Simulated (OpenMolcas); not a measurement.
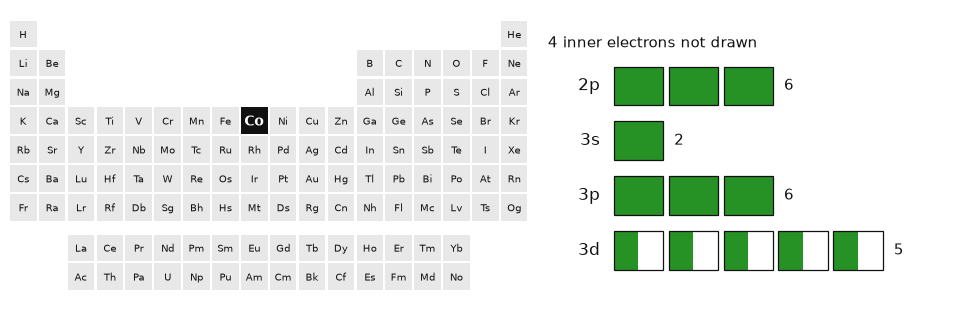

Left, the place of cobalt in the periodic table; right, the outer shells of the leading configuration of the lowest level: a box for each of the 2l + 1 orbitals, shaded by the share of the shell that is filled, with the electron count at the right.

## Multiconfigurational calculation for Co⁴⁺ (part 1 of 2)

Co⁴⁺, among 6 point charges of −2.2 e at 1.71 Å, trigonal prism (D3h), axial distortion 0.87, whose field is part of the energies. Computed at this level: state-averaged CASSCF, active space 5 electrons in the shell 3d, basis ANO-RCC-VDZP, DKH2 scalar Hamiltonian, spin-orbit coupling by RASSI with atomic mean-field integrals (OpenMolcas).

The input:
```
&GATEWAY
Coord
1

Co 0.0 0.0 0.0
Basis=ANO-RCC-VDZP
Group=NoSym
NoMove
AngMom=0.0 0.0 0.0
AMFI
XField
6 Angstrom 0
1.160026 0.000000 1.256360 -2.200000
-0.580013 1.004612 1.256360 -2.200000
-0.580013 -1.004612 1.256360 -2.200000
1.160026 0.000000 -1.256360 -2.200000
-0.580013 1.004612 -1.256360 -2.200000
-0.580013 -1.004612 -1.256360 -2.200000
&SEWARD
&RASSCF
FileOrb=start.orb
Symmetry=1
Spin=6
nActEl=5 0 0
Inactive=9
Ras2=5
CIRoot=1 1 1
SDav=1
CIMx=300
Iter=120 100
PrWF=0.3
OrbListing=Nothing
MaxOrb=0
>>> COPY $Project.JobIph JOB001
&RASSCF
FileOrb=start.orb
Symmetry=1
Spin=4
nActEl=5 0 0
Inactive=9
Ras2=5
CIRoot=24 24 1
SDav=24
CIMx=300
Iter=120 100
PrWF=0.3
OrbListing=Nothing
MaxOrb=0
>>> COPY $Project.JobIph JOB002
&RASSCF
FileOrb=start.orb
Symmetry=1
Spin=2
nActEl=5 0 0
Inactive=9
Ras2=5
CIRoot=75 75 1
SDav=75
CIMx=300
Iter=120 100
PrWF=0.3
OrbListing=Nothing
MaxOrb=0
>>> COPY $Project.JobIph JOB003
&RASSI
NrOfJobIphs=3 1 24 75
1
1 2 3 4 5 6 7 8 9 10 11 12 13 14 15 16 17 18 19 20 21 22 23 24
1 2 3 4 5 6 7 8 9 10 11 12 13 14 15 16 17 18 19 20 21 22 23 24 25 26 27
28 29 30 31 32 33 34 35 36 37 38 39 40 41 42 43 44 45 46 47 48 49 50 51
52 53 54 55 56 57 58 59 60 61 62 63 64 65 66 67 68 69 70 71 72 73 74 75
IphNames
JOB001
JOB002
JOB003
EJob
SpinOrbit
DIPRint=1.0
SOCoupling=1000.0
Subsets=2
Property=9
'ANGMOM' 1 'ANGMOM' 2 'ANGMOM' 3 'MLTPL  1' 1 'MLTPL  1' 2 'MLTPL  1' 3
'AMFI' 1 'AMFI' 2 'AMFI' 3
SOProperty=3
'ANGMOM' 1 'ANGMOM' 2 'ANGMOM' 3
```

The file start.orb holds starting orbitals from an earlier step. A driver script formed the levels outside the program, from RASSI's spin-orbit matrix and the active-space energies, averaged over the components of each term or state.

Hardware: 1 thread of Arm Neoverse V2, 24 GiB of memory available, shared host.

Run as:
```bash
OMP_NUM_THREADS=1 MOLCAS_MEM=1689 MOLCAS_PROJECT=a pymolcas a.inp > a.log  # once for each step of the input, in one work folder
```

Log (extracts):
```
--- SEWARD ---
Basis set label: CO.ANO-RCC...5S4P2D1F.

      Electronic valence basis set:
      ------------------
      Associated Effective Charge  27.000000 au
      Associated Actual Charge     27.000000 au
      Nuclear Model: Point charge

      Shell  nPrim  nBasis  Cartesian Spherical Contaminant
         s      21       5        X
         p      15       4        X
         d      10       2                 X
         f       6       1                 X
                  Relativistic Douglas-Kroll-Hess integrals:
                    - DKH order of Hamiltonian: 2
                    - DKH order of Properties : 0
                  Atomic mean-field integrals
--- RASSCF ---
Wave function specifications:
      -----------------------------

      Number of closed shell electrons          18
      Number of electrons in active shells       5
      Max number of holes in RAS1 space          0
      Max nr of electrons in RAS3 space          0
      Number of inactive orbitals                9
      Number of active orbitals                  5
      Number of secondary orbitals              20
      Spin quantum number                      2.5
      State symmetry                             1
Orbital specifications:
      -----------------------

      Symmetry species                           1
                                                 a
      Frozen orbitals                            0
      Inactive orbitals                          9
      Active orbitals                            5
      RAS1 orbitals                              0
      RAS2 orbitals                              5
      RAS3 orbitals                              0
      Secondary orbitals                        20
      Deleted orbitals                           0
      Number of basis functions                 34
      Number of CSFs                             1
      Number of root(s) required                 1
      Iter CI   SX   CI       RASSCF       Energy    max ROT     max BLB   max BLB  Level Ln srch  Step   QN
          iter iter root      energy       change     param      element    value   shift minimum  type update
 Nr of preliminary CI iterations:   1
      Total energies have been shifted. Add                -1000.00 au
        1   1    8    1  -403.63476976    0.00E+00   2.12E-01*   9  22 1 -7.69E-01*  0.35   0.00    SX    NO
        2   1    8    1  -404.36507017   -7.30E-01* -3.39E-02    7  20 1  2.75E-01*  0.79   0.00    SX    NO
        3   1    8    1  -404.38759053   -2.25E-02* -2.26E-02   11  24 1  2.65E-02*  0.74   0.00    SX    NO
        4   1    7    1  -404.38933059   -1.74E-03* -1.62E-02    7  20 1  1.44E-02*  0.75   0.00    SX    NO
        5   1    7    1  -404.38960797   -2.77E-04* -1.49E-02   12  16 1 -4.81E-03*  0.74   1.95    LS   YES
        6   1    7    1  -404.38969476   -8.68E-05* -9.49E-03    7  20 1 -1.01E-02*  0.74   1.03    QN   YES
        7   1    7    1  -404.38975431   -5.96E-05* -5.86E-03    7  20 1 -3.73E-03*  0.74   1.63    LS   YES
        8   1    7    1  -404.38976455   -1.02E-05* -3.04E-03   11  24 1 -2.03E-03*  0.74   1.01    QN   YES
        9   1    6    1  -404.38977391   -9.36E-06* -5.07E-04   12  25 1 -3.31E-04*  0.74   1.20    QN   YES
       10   1    6    1  -404.38977422   -3.14E-07*  1.83E-05    7  14 1 -6.01E-05   0.74   1.04    QN   YES
       11   1    4    1  -404.38977423   -6.75E-09   1.18E-05    7  14 1 -2.56E-05   0.74   1.50    QN   YES
      Convergence after 11 iterations
       12   1    4    1  -404.38977423   -1.11E-09   1.18E-05    8  18 1 -4.09E-06   0.74   1.50    QN   YES
      Natural orbitals and occupation numbers for root  1
      sym 1:   1.000000   1.000000   1.000000   1.000000   1.000000
::    RASSCF root number  1 Total energy:  -1404.38977423
--- RASSCF ---
Wave function specifications:
      -----------------------------

      Number of closed shell electrons          18
      Number of electrons in active shells       5
      Max number of holes in RAS1 space          0
      Max nr of electrons in RAS3 space          0
      Number of inactive orbitals                9
      Number of active orbitals                  5
      Number of secondary orbitals              20
      Spin quantum number                      1.5
      State symmetry                             1
Orbital specifications:
      -----------------------

      Symmetry species                           1
                                                 a
      Frozen orbitals                            0
      Inactive orbitals                          9
      Active orbitals                            5
      RAS1 orbitals                              0
      RAS2 orbitals                              5
      RAS3 orbitals                              0
      Secondary orbitals                        20
      Deleted orbitals                           0
      Number of basis functions                 34
      Number of CSFs                            24
      Number of root(s) required                24
      Iter CI   SX   CI       RASSCF       Energy    max ROT     max BLB   max BLB  Level Ln srch  Step   QN
          iter iter root      energy       change     param      element    value   shift minimum  type update
 Nr of preliminary CI iterations:   1
      Total energies have been shifted. Add                -1000.00 au
        1   1    7    0  -404.14598113    0.00E+00   2.35E-02   11  24 1 -2.56E-02*  0.72   0.00    SX    NO
        2   1    7    0  -404.14767781   -1.70E-03* -1.54E-02    9  22 1 -1.78E-02*  0.70   0.00    SX    NO
        3   1    7    0  -404.14797562   -2.98E-04* -1.39E-02   12  16 1 -5.98E-03*  0.69   0.00    SX    NO
        4   1    7    0  -404.14813170   -1.56E-04* -1.13E-02   12  16 1 -4.83E-03*  0.69   0.00    SX    NO
        5   1    7    0  -404.14823731   -1.06E-04* -1.64E-02   12  16 1 -4.02E-03*  0.68   2.50    LS   YES
        6   1    6    0  -404.14835547   -1.18E-04* -2.35E-02   12  16 1 -2.81E-03*  0.68   2.50    LS   YES
        7   1    7    0  -404.14845054   -9.51E-05*  1.40E-02    8  21 1  1.73E-03*  0.67   1.56    QN   YES
        8   1    6    0  -404.14846927   -1.87E-05*  3.69E-04    8  21 1  4.54E-04*  0.66   1.05    QN   YES
        9   1    6    0  -404.14846981   -5.39E-07*  1.18E-04    9  22 1  2.17E-04*  0.66   1.23    QN   YES
       10   1    5    0  -404.14846985   -3.96E-08*  3.33E-05    7  20 1 -3.27E-05   0.66   0.99    QN   YES
       11   1    5    0  -404.14846985   -7.06E-10  -4.47E-06   13  26 1 -4.18E-06   0.66   1.16    QN   YES
      Convergence after 11 iterations
       12   1    5    0  -404.14846985   -6.00E-11  -4.47E-06    5  22 1 -8.07E-07   0.66   1.16    QN   YES
      Natural orbitals and occupation numbers for root  1
      sym 1:   1.321930   0.678070   1.000000   0.678070   1.321930
      Natural orbitals and occupation numbers for root  2
      sym 1:   1.321961   0.678039   1.000000   0.678039   1.321961
      Natural orbitals and occupation numbers for root  3
      sym 1:   1.646769   0.720743   1.279257   0.356569   0.996662
::    RASSCF root number  1 Total energy:  -1404.21726399
::    RASSCF root number  2 Total energy:  -1404.21725620
::    RASSCF root number  3 Total energy:  -1404.21209139
::    RASSCF root number  4 Total energy:  -1404.21209139
::    RASSCF root number  5 Total energy:  -1404.20850237
::    RASSCF root number  6 Total energy:  -1404.20850237
::    RASSCF root number  7 Total energy:  -1404.20141356
::    RASSCF root number  8 Total energy:  -1404.20141356
::    RASSCF root number  9 Total energy:  -1404.20099717
::    RASSCF root number 10 Total energy:  -1404.18530818
::    RASSCF root number 11 Total energy:  -1404.18530818
::    RASSCF root number 12 Total energy:  -1404.17059560
::    RASSCF root number 13 Total energy:  -1404.15998104
::    RASSCF root number 14 Total energy:  -1404.15998104
::    RASSCF root number 15 Total energy:  -1404.15906767
::    RASSCF root number 16 Total energy:  -1404.14115801
::    RASSCF root number 17 Total energy:  -1404.14115801
::    RASSCF root number 18 Total energy:  -1404.06378765
::    RASSCF root number 19 Total energy:  -1404.06057215
::    RASSCF root number 20 Total energy:  -1404.06057215
::    RASSCF root number 21 Total energy:  -1404.05038496
::    RASSCF root number 22 Total energy:  -1404.05038496
::    RASSCF root number 23 Total energy:  -1404.04774659
::    RASSCF root number 24 Total energy:  -1404.04773821
--- RASSCF ---
Wave function specifications:
      -----------------------------

      Number of closed shell electrons          18
      Number of electrons in active shells       5
      Max number of holes in RAS1 space          0
      Max nr of electrons in RAS3 space          0
      Number of inactive orbitals                9
      Number of active orbitals                  5
      Number of secondary orbitals              20
      Spin quantum number                      0.5
      State symmetry                             1
Orbital specifications:
      -----------------------

      Symmetry species                           1
                                                 a
      Frozen orbitals                            0
      Inactive orbitals                          9
      Active orbitals                            5
      RAS1 orbitals                              0
      RAS2 orbitals                              5
      RAS3 orbitals                              0
      Secondary orbitals                        20
      Deleted orbitals                           0
      Number of basis functions                 34
      Number of CSFs                            75
      Number of root(s) required                75
      Iter CI   SX   CI       RASSCF       Energy    max ROT     max BLB   max BLB  Level Ln srch  Step   QN
          iter iter root      energy       change     param      element    value   shift minimum  type update
 Nr of preliminary CI iterations:   1
      Total energies have been shifted. Add                -1000.00 au
        1   1    8    0  -404.00560903    0.00E+00   1.73E-02   11  24 1 -1.58E-02*  0.65   0.00    SX    NO
        2   1    8    0  -404.00644713   -8.38E-04* -1.00E-02    9  22 1 -1.38E-02*  0.63   0.00    SX    NO
        3   1    8    0  -404.00668691   -2.40E-04* -9.29E-03   10  16 1 -3.91E-03*  0.62   0.00    SX    NO
        4   1    7    0  -404.00682606   -1.39E-04* -7.14E-03   10  16 1 -2.99E-03*  0.61   0.00    SX    NO
        5   1    7    0  -404.00691489   -8.88E-05* -1.04E-02   10  16 1 -2.41E-03*  0.61   2.50    LS   YES
        6   1    7    0  -404.00700663   -9.17E-05* -1.40E-02   10  16 1 -1.50E-03*  0.60   2.41    LS   YES
        7   1    7    0  -404.00705561   -4.90E-05*  9.62E-04    7  20 1  1.83E-03*  0.59   1.04    QN   YES
        8   1    6    0  -404.00705686   -1.25E-06* -7.72E-05   11  24 1  2.05E-04*  0.59   0.96    QN   YES
        9   1    5    0  -404.00705696   -1.06E-07* -3.68E-05    5  22 1  3.83E-05   0.59   1.10    QN   YES
       10   1    4    0  -404.00705696   -1.80E-09   2.58E-06    8  30 1  3.14E-06   0.59   1.08    QN   YES
      Convergence after 10 iterations
       11   1    4    0  -404.00705696   -5.41E-11   2.58E-06    5  22 1 -9.94E-07   0.59   1.08    QN   YES
      Natural orbitals and occupation numbers for root  1
      sym 1:   1.248525   0.636359   1.230232   0.636358   1.248525
      Natural orbitals and occupation numbers for root  2
      sym 1:   1.248608   0.636389   1.230004   0.636389   1.248609
      Natural orbitals and occupation numbers for root  3
      sym 1:   1.636456   0.369028   1.638870   0.368557   0.987089
::    RASSCF root number  1 Total energy:  -1404.13339911
::    RASSCF root number  2 Total energy:  -1404.13336855
::    RASSCF root number  3 Total energy:  -1404.13140234
::    RASSCF root number  4 Total energy:  -1404.13140234
::    RASSCF root number  5 Total energy:  -1404.12694215
::    RASSCF root number  6 Total energy:  -1404.12694215
::    RASSCF root number  7 Total energy:  -1404.12648807
::    RASSCF root number  8 Total energy:  -1404.12648807
::    RASSCF root number  9 Total energy:  -1404.12510147
::    RASSCF root number 10 Total energy:  -1404.11758194
::    RASSCF root number 11 Total energy:  -1404.11758194
::    RASSCF root number 12 Total energy:  -1404.11749091
::    RASSCF root number 13 Total energy:  -1404.11749090
::    RASSCF root number 14 Total energy:  -1404.10040287
::    RASSCF root number 15 Total energy:  -1404.10036601
::    RASSCF root number 16 Total energy:  -1404.10019759
::    RASSCF root number 17 Total energy:  -1404.10019759
::    RASSCF root number 18 Total energy:  -1404.09795086
::    RASSCF root number 19 Total energy:  -1404.09795086
::    RASSCF root number 20 Total energy:  -1404.08799417
::    RASSCF root number 21 Total energy:  -1404.08799417
::    RASSCF root number 22 Total energy:  -1404.08754390
::    RASSCF root number 23 Total energy:  -1404.08424791
::    RASSCF root number 24 Total energy:  -1404.08226145
::    RASSCF root number 25 Total energy:  -1404.08226145
::    RASSCF root number 26 Total energy:  -1404.07770685
::    RASSCF root number 27 Total energy:  -1404.07770685
::    RASSCF root number 28 Total energy:  -1404.06993260
::    RASSCF root number 29 Total energy:  -1404.06928388
::    RASSCF root number 30 Total energy:  -1404.06677638
```

(Continued in part 2.) Outcome of the run: converged.

Cost: the OpenMolcas run behind this took 22 s of wall time on one thread of Arm Neoverse V2. The machine was shared with other jobs.
